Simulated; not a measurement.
# Ga₅O₈ (cell charge −2, with a compensating background) (cell with a defect): what the fields show

Input file:

```
crystal:
  lattice:
    - [-5.0576143766, -2.9200150218, 4.5408731704]
    - [5.0576143766, -2.9200150218, 4.5408731704]
    - [0.0, 5.8400300436, 4.5408731704]
  atoms:
    - { symbol: Ga, position: [0.3592455791, 0.3563718257, 0.8494326071] }
    - { symbol: Ga, position: [0.3563718257, 0.8494326071, 0.3592455791] }
    - { symbol: Ga, position: [0.8494326071, 0.3592455791, 0.3563718257] }
    - { symbol: Ga, position: [0.6620090268, 0.6620090268, 0.6620090268] }
    - { symbol: Ga, position: [0.1438116931, 0.1424787026, 0.6421442765] }
    - { symbol: Ga, position: [0.1424787026, 0.6421442765, 0.1438116931] }
    - { symbol: Ga, position: [0.6421442765, 0.1438116931, 0.1424787026] }
    - { symbol: Ga, position: [0.1444863875, 0.1444863875, 0.1444863875] }
    - { symbol: Ga, position: [0.6515595541, 0.657440293, 0.1293881137] }
    - { symbol: Ga, position: [0.657440293, 0.1293881137, 0.6515595541] }
    - { symbol: Ga, position: [0.1293881137, 0.6515595541, 0.657440293] }
    - { symbol: Ga, position: [0.3589973368, 0.3589973368, 0.3589973368] }
    - { symbol: Ga, position: [0.8589848122, 0.8553218588, 0.3512234658] }
    - { symbol: Ga, position: [0.8553218588, 0.3512234658, 0.8589848122] }
    - { symbol: Ga, position: [0.3512234658, 0.8589848122, 0.8553218588] }
    - { symbol: O, position: [0.2462493179, 0.4021272599, 0.5982238102] }
    - { symbol: O, position: [0.7482906256, 0.9004278331, 0.5795821743], spin: 0.5 }
    - { symbol: O, position: [0.7495822595, 0.408523901, 0.1014813807] }
    - { symbol: O, position: [0.2455412129, 0.9007105673, 0.1006420825] }
    - { symbol: O, position: [0.4021272599, 0.5982238102, 0.2462493179] }
    - { symbol: O, position: [0.9007105673, 0.1006420825, 0.2455412129] }
    - { symbol: O, position: [0.9004278331, 0.5795821743, 0.7482906256], spin: 0.5 }
    - { symbol: O, position: [0.408523901, 0.1014813807, 0.7495822595] }
    - { symbol: O, position: [0.5982238102, 0.2462493179, 0.4021272599] }
    - { symbol: O, position: [0.1014813807, 0.7495822595, 0.408523901] }
    - { symbol: O, position: [0.1006420825, 0.2455412129, 0.9007105673] }
    - { symbol: O, position: [0.5795821743, 0.7482906256, 0.9004278331], spin: 0.5 }
    - { symbol: O, position: [0.7456456891, 0.5963717806, 0.4071119872] }
    - { symbol: O, position: [0.2523516152, 0.0976225265, 0.3994797808] }
    - { symbol: O, position: [0.2415208984, 0.5920709448, 0.9026769879] }
    - { symbol: O, position: [0.7434535062, 0.1199078416, 0.9016646593], spin: 0.5 }
    - { symbol: O, position: [0.4071119872, 0.7456456891, 0.5963717806] }
    - { symbol: O, position: [0.9026769879, 0.2415208984, 0.5920709448] }
    - { symbol: O, position: [0.9016646593, 0.7434535062, 0.1199078416], spin: 0.5 }
    - { symbol: O, position: [0.3994797808, 0.2523516152, 0.0976225265] }
    - { symbol: O, position: [0.5963717806, 0.4071119872, 0.7456456891] }
    - { symbol: O, position: [0.1199078416, 0.9016646593, 0.7434535062], spin: 0.5 }
    - { symbol: O, position: [0.0976225265, 0.3994797808, 0.2523516152] }
    - { symbol: O, position: [0.5920709448, 0.9026769879, 0.2415208984] }
  host:
    lattice:
      - [2.5288071883, 1.4600075109, 4.5408731704]
      - [-2.5288071883, 1.4600075109, 4.5408731704]
      - [0.0, -2.9200150218, 4.5408731704]
    atoms:
      - { symbol: Ga, position: [0.8558438243, 0.8558438243, 0.8558438243] }
      - { symbol: Ga, position: [0.6441561757, 0.6441561757, 0.6441561757] }
      - { symbol: Ga, position: [0.1441561757, 0.1441561757, 0.1441561757] }
      - { symbol: Ga, position: [0.3558438243, 0.3558438243, 0.3558438243] }
      - { symbol: O, position: [0.75, 0.4468728987, 0.0531271013] }
      - { symbol: O, position: [0.4468728987, 0.0531271013, 0.75] }
      - { symbol: O, position: [0.0531271013, 0.75, 0.4468728987] }
      - { symbol: O, position: [0.25, 0.5531271013, 0.9468728987] }
      - { symbol: O, position: [0.9468728987, 0.25, 0.5531271013] }
      - { symbol: O, position: [0.5531271013, 0.9468728987, 0.25] }
total_charge: -2
basis:
  ecutwfc: 420
  xc_grid: 2
kpoints:
  mp_grid: { grid: [2, 2, 2], shift: [0.5, 0.5, 0.5] }
hamiltonian:
  xc: pbe
scf:
  occupations: { method: gaussian, width: 0.01 }
output:
  forces: true
  stress: false
  eigenvalues: true
  populations: true
  charged_corrections:
    defect_position: [0.85584382, 0.85584382, 0.85584382]
    epsilon: [[14.0148, 0.0, 0.0], [0.0, 14.0148, 0.0], [0.0, 0.0, 21.0877]]
  write_density: true
  write_potential: true
  elf: true
  volumetric_format: npy
magnetization:
  spin_polarized: true
relax:
  adjacent_minimum: "off"
  f_tol: 0.025
  max_steps: 45
```

Run with:

```sh
dft run input.yaml --threads 4 --pin off --max-ram 10240MiB --backend cpu --events-out ev --progress --plain --runs-dir out
```

Spin-polarised.

Computed with an electronic-structure code, DFT PBE, scalar-relativistic, plane waves, PAW.

The density is the valence pseudo-density of a PAW calculation; it isn't the true density close to the nuclei.

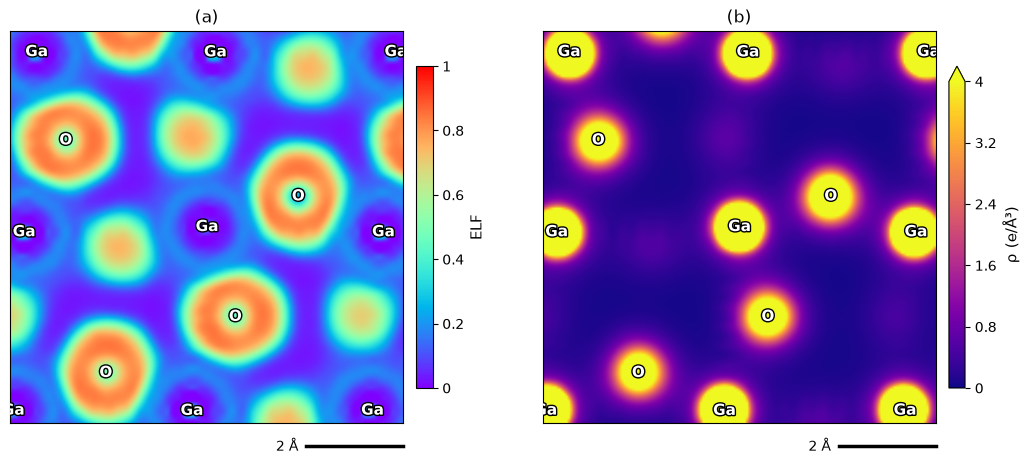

Figure 1. (a) ELF; (b) valence pseudo-density on the (100) plane of the calculation cell.

**What does the map show?**

Atoms in the plane: Ga and O.
Atoms just off the plane (O, 0.8 Å away) can leave unmarked features too.
Ga–O (1.90 Å): the density is about 0.74 e/Å³ at the midpoint; the ELF peaks at about 0.85 in the valence shell of O, 0.6 Å from its nucleus, and is about 0.35 at the midpoint.
Ga–O (1.96 Å): the density is about 0.66 e/Å³ at the midpoint; the ELF peaks at about 0.85 in the valence shell of O, 0.6 Å from its nucleus, and is about 0.35 at the midpoint.
Ga–O (2.10 Å): the density is about 0.48 e/Å³ at the midpoint; the ELF peaks at about 0.85 in the valence shell of O, 0.6 Å from its nucleus, and is about 0.30 at the midpoint (no shared electron pair shows on this line).

Between the atoms the lowest density in this plane is 0.05 e/Å³.

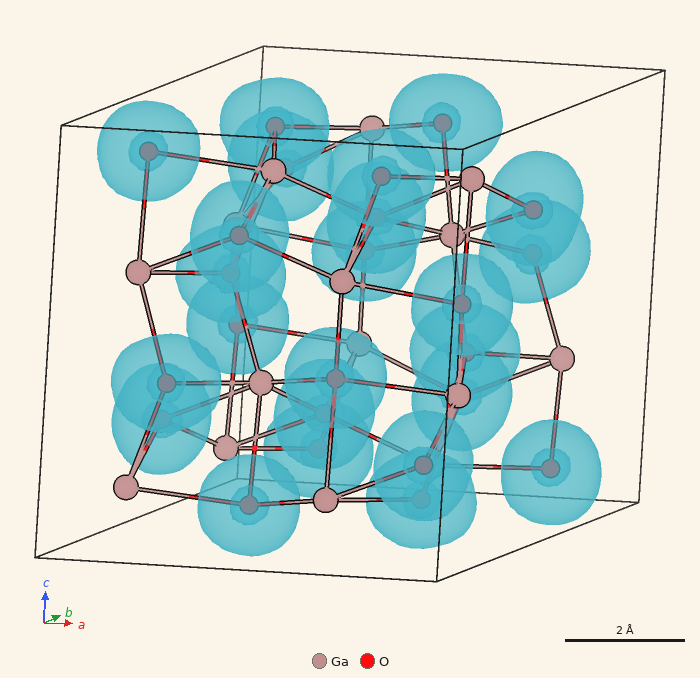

Figure 2. Isosurface of the ELF at 0.65 (cyan), seen at an oblique angle. Core shells and regions of very low density are left out. Sticks mark near contacts.

**Where are the electrons localised?**

The ELF exceeds this value in 24 regions wrapped around O (the valence shell of each), counted in one cell of 39 atoms. Regions shared between cells count once. Along the contacts the grid gives the following. Ga–O (1.87 Å): the ELF peaks at about 0.80 in the valence shell of O, 0.6 Å from its nucleus, and is about 0.40 at the midpoint. Ga–O (1.92 Å): the ELF peaks at about 0.85 in the valence shell of O, 0.6 Å from its nucleus, and is about 0.35 at the midpoint.

Cost: the PBE relaxation behind this (39 atoms in its input) took 60 s (wall time) on 4 threads of Intel Xeon Platinum 8488C (Sapphire Rapids), with a peak memory of 1.8 GiB. The machine was shared, and the program was a development build.
